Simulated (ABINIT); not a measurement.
# The band structure of MgO

MgO (space group P6₃/mmc, No. 194); a = 3.486 Å and c = 4.178 Å. These bands were calculated in ABINIT with the LDA functional (a plane-wave cutoff of 1034 eV). Dots are the computed points. Zero is the top of the valence band.

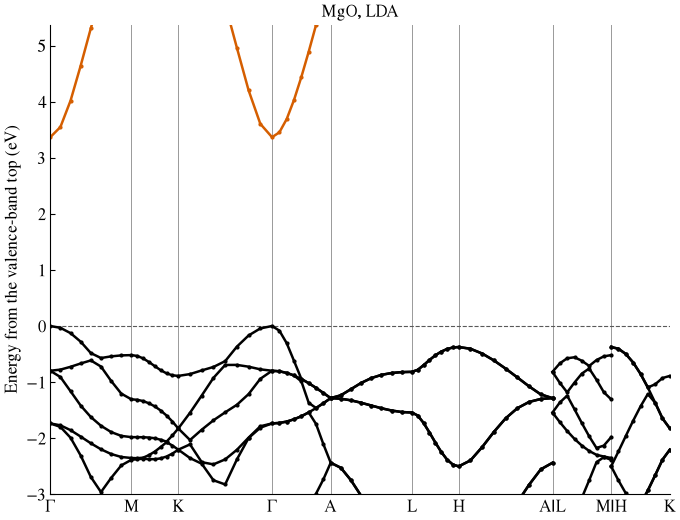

Both band edges lie at Γ on this path. The smallest gap on the path, 3.37 eV, is a vertical one to within 0.01 eV. LDA as a rule gives too small a gap, so the measured one is probably larger. MgO normally takes another structure (Fm3̄m).

Measured cost of this study's runs, whether or not they are used above (ABINIT, LDA, MgO, 4 atoms, cutoff 38 Ha), all on 4 MPI ranks of Arm Neoverse V1, shared host:

| run | k-mesh | wall time |
| --- | --- | --- |
| SCF | 6×6×6 | 20 s |
| bands | – | 23 s |

Each time is that of one step. Some steps read the files of earlier runs, which need not all be listed here.
